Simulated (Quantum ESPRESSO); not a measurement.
# Band structure of KI

KI in the cubic space group Fm3̄m, a = 7.066 Å. These bands were computed with PBE in Quantum ESPRESSO (a plane-wave cutoff of 1034 eV). Dots are the computed points. Zero is the top of the valence band.

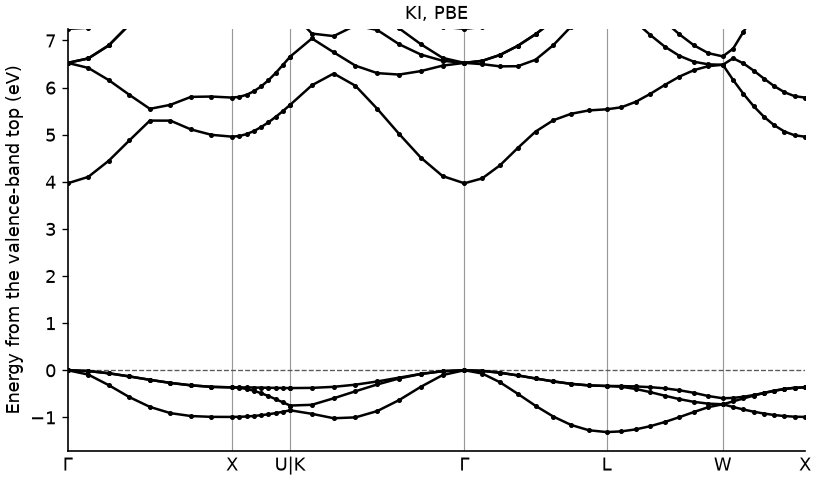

Both band edges lie at Γ on this path. The gap is 3.97 eV and direct on this path, to within 0.01 eV. The uppermost set of filled bands, three in number, spans 1.3 eV on these lines. PBE as a rule gives too small a gap, so the measured one is probably larger. No spin–orbit coupling is included, which for I changes the bands noticeably.

```
point  highest filled (eV)  lowest empty (eV)  difference (eV)
    Γ                 0.00               3.97             3.97
    X                −0.36               4.96             5.32
    U                −0.38               5.63             6.01
    K                −0.38               5.63             6.01
    L                −0.33               5.54             5.87
    W                −0.60               6.48             7.08
```

Wall times in the study that this comes from, which may hold more runs than are used here (Quantum ESPRESSO's pw.x, PBE, KI, 2 atoms, cutoff 76 Ry), all on 4 MPI ranks of Intel Xeon 6975P-C (Granite Rapids), shared host:

| run | k-mesh | wall time |
| --- | --- | --- |
| SCF | 6×6×6 | 6.8 s |
| bands at fixed density | – | 7.5 s |

Each time is that of one step. Some steps read the files of earlier runs, which need not all be listed here.

[This study's Quantum ESPRESSO runs used version 7.5.]
